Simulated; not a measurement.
**Ge$_{2}$Si: single-point calculation**

Ge$_{2}$Si (I4/mcm, 12 atoms in the cell), computed with DFT PBE, scalar-relativistic, plane waves, PAW, no spin polarisation.

The structure was made by a generator, so it may or may not be a known phase. Figures and captions count atoms from 1; the log counts them from 0 in places.

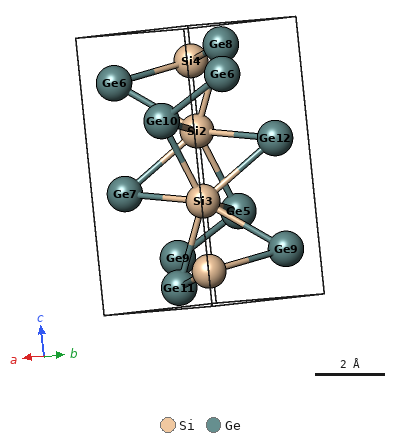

**Figure 1.** The input geometry (ball-and-stick view of the cell of the calculation, seen at an oblique angle; atoms are numbered from 1 in the order of the input).

Key numbers:

- outcome: converged
- space group (tolerance 0.01 Å): I4/mcm (140)
- electrons treated: 128
- free energy: −36898.3459 eV
- Fermi energy: 10.422 eV
- gap on the k-point mesh: none (metallic)
- pressure: 0.09 GPa
- largest force (length of the vector): 0.056 eV/Å
- hardware: 1 thread of Arm Neoverse V1, 24 GiB of memory available, shared host
- wall time: 21 s
- peak memory: 0.6 GiB

Input:
```yaml
crystal:
  lattice:
    - [3.2244661746, 3.2244661746, -2.6247959965]
    - [-3.2244661746, 3.2244661746, -2.6247959965]
    - [0.0, 6.4489323491, 5.2495919929]
  atoms:
    - { symbol: Si, position: [0.875, 0.875, 0.125] }
    - { symbol: Si, position: [0.375, 0.375, 0.625] }
    - { symbol: Si, position: [0.625, 0.625, 0.375] }
    - { symbol: Si, position: [0.125, 0.125, 0.875] }
    - { symbol: Ge, position: [0.1759288118, 0.4722135647, 0.3240711882] }
    - { symbol: Ge, position: [0.6759288118, 0.9722135647, 0.8240711882] }
    - { symbol: Ge, position: [0.7777864353, 0.0740711882, 0.4259288118] }
    - { symbol: Ge, position: [0.2777864353, 0.5740711882, 0.9259288118] }
    - { symbol: Ge, position: [0.3240711882, 0.0277864353, 0.1759288118] }
    - { symbol: Ge, position: [0.8240711882, 0.5277864353, 0.6759288118] }
    - { symbol: Ge, position: [0.7222135647, 0.4259288118, 0.0740711882] }
    - { symbol: Ge, position: [0.2222135647, 0.9259288118, 0.5740711882] }
basis:
  ecutwfc: 420
kpoints:
  mp_grid: { grid: [4, 4, 4] }
hamiltonian:
  xc: pbe
scf:
  occupations: { method: gaussian, width: 0.2 }
  lower_state_search: "off"
output:
  forces: true
  stress: true
  eigenvalues: true
```

Run as:
```bash
dft run input.yaml --threads 1 --pin off --max-ram 2560MiB --backend cpu --events-out ev --progress --plain --runs-dir out
```

What the program printed:
```
Engine: dft, aarch64-unknown-linux-gnu
Pseudopotentials: kind: paw
Pseudopotential: Si, paw, valence charge 4, recommended cutoff 420 eV (normal), Si.paw
Pseudopotential: Ge, paw, valence charge 14, recommended cutoff 420 eV (normal), Ge.paw
Functional definition: PBE
  parameter kappa = 0.804
  parameter beta = 0.06672455060314922
  exchange = pbe_x(kappa = kappa, mu = beta*pi^2/3)
  correlation = pbe_c(beta = beta)
Crystal: 12 atoms, lattice volume = 218.324 Å³
Basis set: ecut = 420 eV, 4295 PW (Γ), exchange–correlation on 72×72×120 points (8 copies of the dense FFT grid, shifted against one another)
Bands: 77, of which v1, the nominal top of the filled ones, is band 64 counted from 1 (63 counted from 0)
Symmetry: 8 space group operations
Space group: I4/mcm (ITA 140), of the structure as read, at distance tolerance 6.0e-5 Å
k-points: 24 of 64
Non-local potential: Si, projectors of the file, l = 0: 2, l = 1: 2, l = 2: 2
Non-local potential: Ge, projectors of the file, l = 0: 2, l = 1: 2, l = 2: 3, l = 3: 1
PAW form: soft (Blöchl's): semilocal exchange-correlation on the pseudo side does not see the compensation charge
PAW one-centre angular grid: Si, 110 points (default); XC on 64 Gauss nodes
PAW one-centre angular grid: Ge, 590 points (default); XC on 64 Gauss nodes
Initial density: superposition of atomic densities (neutral atoms: chi_scale 0, normalization atom), corrected by the library's trained network
Initial wavefunctions: pseudopotential atomic-orbital guess
Functional: x = pbe(κ = 0.804, μ = 0.2195149727645171), c = pbe(β = 0.06672455060314922)
SCF iter   1: F=—  HF=-36898.351913 eV  |F-HF|=—  |Δ(HF+E_count)|=         —  Δρ=2.12e-3  dr2=2.30e-2  ethr=1.77e-3  ⟨swp⟩=5.1  Hψ=6415  notcnv=0
preconditioner: auto → Kerker (q_TF=auto, 2.496 Å⁻¹)  [metal: Δε(μ)=0.088 eV  Ē_g=19.704 eV  σ=0.200 eV  W_gap=0.24  n_scr=58 (ndim 8)  ℏωp=28.4 eV  f_vac=0.000  D(μ)=3.98/eV (n_scr^D=20)]
SCF iter   2: F=—  HF=-36898.347052 eV  |F-HF|=—  |Δ(HF+E_count)|=   4.86e-3  Δρ=1.23e-3  dr2=7.37e-3  ethr=1.80e-5  ⟨swp⟩=1.9  Hψ=2186  notcnv=0
SCF iter   3: F=—  HF=-36898.346240 eV  |F-HF|=—  |Δ(HF+E_count)|=   8.12e-4  Δρ=4.35e-4  dr2=4.65e-4  ethr=5.76e-6  ⟨swp⟩=3.0  Hψ=3582  notcnv=0
SCF iter   4: F=—  HF=-36898.345859 eV  |F-HF|=—  |Δ(HF+E_count)|=   3.81e-4  Δρ=1.42e-4  dr2=5.09e-5  ethr=3.64e-7  ⟨swp⟩=2.0  Hψ=3291  notcnv=0
SCF iter   5: F=—  HF=-36898.345854 eV  |F-HF|=—  |Δ(HF+E_count)|=   4.99e-6  Δρ=4.88e-5  dr2=5.83e-6  ethr=3.97e-8  ⟨swp⟩=2.0  Hψ=3297  notcnv=0
SCF iter   6: F=—  HF=-36898.345852 eV  |F-HF|=—  |Δ(HF+E_count)|=   2.37e-6  Δρ=1.32e-5  dr2=4.24e-7  ethr=4.55e-9  ⟨swp⟩=2.0  Hψ=3290  notcnv=0
SCF iter   7: F=-36898.345852 eV  HF=-36898.345852 eV  |F-HF|=1.78e-8  |Δ(HF+E_count)|=   8.89e-8  Δρ=3.13e-6  dr2=1.96e-8  ethr=7.81e-11  ⟨swp⟩=8.2  Hψ=6952  notcnv=0
SCF 1 converged in 7 iterations: F = -36898.345852 eV  dr2 = 1.96e-8
  greatest PAW one-centre occupation: 0.998 electrons in one spin orbital (limit 2), on the Ge atom at site 9 (counted from 0), in its partial waves of l = 2
```

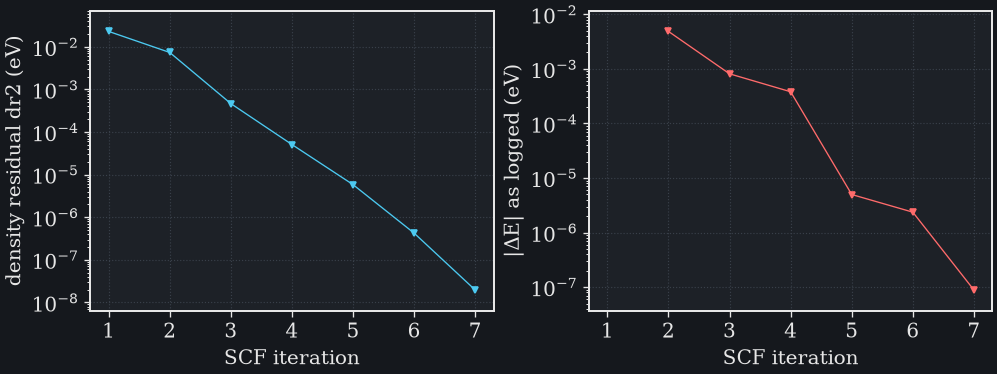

**Figure 2.** Convergence of the self-consistent field: density residual dr2 and size of the energy change against the SCF iteration. The residual falls at every step.

```
SCF converged after 7 iterations
Free energy (F): -36898.345852 eV
Harris-Foulkes:  -36898.345852 eV  (|F-HF|=1.78e-8)
Internal energy: -36898.265601 eV  (E = F + TS)
E sigma→0 (E₀):  -36898.305726 eV
Entropy (-TS):   -0.080251 eV (-6.688 meV/atom)
Fermi energy:    10.422384 eV
--- Per-component energies (eV) ---
  E_band       = -908.380941
  E_kinetic    = 1040.414661
  E_local      = -18606.708703  (includes V_loc(G=0)·N_el)
  E_nonlocal   = 3422.259204
  E_hartree    = 8197.906314
  E_xc         = -826.507611
  E_vxc        = -704.279311  (∫ρ·V_xc dr)
  E_paw        = -18177.677340  (= ΣΔE_a)
  E_vpaw       = -2455.897999  (= ΣTr[D̂ρ^β])
  E_aug_tail   = 0.002358  (compensation charges beyond the density's cutoff)
  E_ewald      = -11947.954483
  E_smearing   = -0.080251  (= −TS)
  E_closure    = -0.000000  (closes the sum)
  Σ components = -36898.345852   (vs F -36898.345852, Δ=0.00e0)
--- Forces (eV/Å), atoms counted from 1 ---
  atom   1  Si     0.04300661     0.00000000     0.00000000
  atom   2  Si     0.04300661     0.00000000     0.00000000
  atom   3  Si    -0.04300661    -0.00000000     0.00000000
  atom   4  Si    -0.04300661    -0.00000000     0.00000000
  atom   5  Ge     0.03253757    -0.03243593     0.03210480
  atom   6  Ge     0.03253757    -0.03243593     0.03210480
  atom   7  Ge     0.03253757     0.03243593    -0.03210480
  atom   8  Ge     0.03253757     0.03243593    -0.03210480
  atom   9  Ge    -0.03253757     0.03243593    -0.03210480
  atom  10  Ge    -0.03253757     0.03243593    -0.03210480
  atom  11  Ge    -0.03253757    -0.03243593     0.03210480
  atom  12  Ge    -0.03253757    -0.03243593     0.03210480
  max |Σ_I F_I| component: 1.39e-17 eV/Å
--- Stress (GPa, compression-positive) ---
        0.618929       0.000000       0.000000
        0.000000       0.659560      -0.775110
        0.000000      -0.775110      -1.012255
  P = ⅓ Tr σ = 0.0887 GPa (0.887 kbar)
--- Band table (eV; the first three rows and the last of 24) ---
  k-point 0: bands = ["-14.3855", "-14.3855", "-14.3809", "-14.3772", "-14.3715", "-14.3680", "-14.3680", "-14.3590", "-14.3590", "-14.3579", "-14.3542", "-14.3533", "-14.3533", "-14.3473", "-14.3473", "-14.3427", "-14.3425", "-14.3420", "-14.3395", "-14.3395", "-14.3380", "-14.3380", "-14.3263", "-14.3261", "-14.3261", "-14.3258", "-14.3236", "-14.3203", "-14.3196", "-14.3154", "-14.3089", "-14.3081", "-14.3081", "-14.3018", "-14.3018", "-14.2967", "-14.2807", "-14.2806", "-14.2737", "-14.2737", "-2.8967", "-0.7208", "-0.7208", "2.1660", "2.1660", "3.1116", "3.3564", "3.3564", "3.6438", "3.6507", "3.6510", "5.0288", "5.4214", "6.2660", "6.2684", "6.8567", "6.8567", "7.1354", "7.1543", "7.1554", "8.1681", "9.3016", "9.3016", "9.7728", "9.7728", "10.7754", "10.7754", "10.8836", "11.3121", "12.6409", "12.6417", "12.8946", "12.8946", "13.8829", "13.8829", "14.0788", "14.0788"]
  k-point 1: bands = ["-14.3854", "-14.3840", "-14.3819", "-14.3784", "-14.3727", "-14.3690", "-14.3649", "-14.3596", "-14.3586", "-14.3566", "-14.3556", "-14.3532", "-14.3524", "-14.3488", "-14.3476", "-14.3468", "-14.3436", "-14.3429", "-14.3386", "-14.3383", "-14.3349", "-14.3329", "-14.3297", "-14.3269", "-14.3256", "-14.3253", "-14.3230", "-14.3192", "-14.3190", "-14.3152", "-14.3109", "-14.3093", "-14.3076", "-14.3032", "-14.3004", "-14.2975", "-14.2796", "-14.2793", "-14.2748", "-14.2743", "-2.7595", "-1.6669", "0.4725", "2.2311", "2.2725", "2.8617", "2.9834", "3.2603", "3.4081", "3.5876", "4.1533", "4.2125", "5.9604", "6.0586", "6.4015", "6.4109", "6.8899", "7.5176", "7.9369", "7.9924", "7.9956", "8.0824", "9.0650", "9.2782", "10.3089", "10.8307", "11.1589", "11.2492", "11.7774", "11.9729", "12.2036", "12.7864", "12.9707", "13.5767", "13.7310", "14.3154", "14.8794"]
  k-point 2: bands = ["-14.3839", "-14.3839", "-14.3811", "-14.3811", "-14.3716", "-14.3716", "-14.3626", "-14.3626", "-14.3565", "-14.3565", "-14.3529", "-14.3529", "-14.3517", "-14.3517", "-14.3471", "-14.3471", "-14.3458", "-14.3458", "-14.3355", "-14.3355", "-14.3348", "-14.3348", "-14.3291", "-14.3291", "-14.3246", "-14.3246", "-14.3201", "-14.3201", "-14.3147", "-14.3147", "-14.3139", "-14.3139", "-14.3052", "-14.3052", "-14.2990", "-14.2990", "-14.2772", "-14.2772", "-14.2766", "-14.2766", "-2.3487", "-2.3487", "1.8638", "1.8638", "2.4992", "2.4992", "2.5260", "2.5260", "3.7126", "3.7126", "4.0177", "4.0177", "6.1695", "6.1695", "6.5996", "6.5996", "7.0320", "7.0320", "7.7365", "7.7365", "8.2819", "8.2819", "9.4329", "9.4329", "10.3796", "10.3796", "11.2059", "11.2059", "11.5354", "11.5354", "13.0630", "13.0630", "13.1527", "13.1527", "14.3553", "14.3553", "15.0055"]
  k-point 23: bands = ["-14.3900", "-14.3900", "-14.3853", "-14.3853", "-14.3735", "-14.3735", "-14.3622", "-14.3622", "-14.3580", "-14.3580", "-14.3571", "-14.3571", "-14.3488", "-14.3488", "-14.3431", "-14.3431", "-14.3421", "-14.3421", "-14.3401", "-14.3401", "-14.3389", "-14.3389", "-14.3366", "-14.3366", "-14.3261", "-14.3261", "-14.3225", "-14.3225", "-14.3069", "-14.3069", "-14.3044", "-14.3044", "-14.3006", "-14.3006", "-14.3000", "-14.3000", "-14.2728", "-14.2728", "-14.2726", "-14.2726", "-0.6540", "-0.6540", "0.2456", "0.2456", "0.9425", "0.9425", "1.3390", "1.3390", "2.7344", "2.7344", "5.0183", "5.0183", "6.1342", "6.1342", "6.4924", "6.4924", "8.9982", "8.9982", "9.5983", "9.5983", "10.4627", "10.4627", "10.9097", "10.9097", "11.0877", "11.0877", "12.1258", "12.1258", "12.2087", "12.2087", "13.3162", "13.3162", "13.8607", "13.8607", "14.2354", "14.2354", "14.5514"]
```
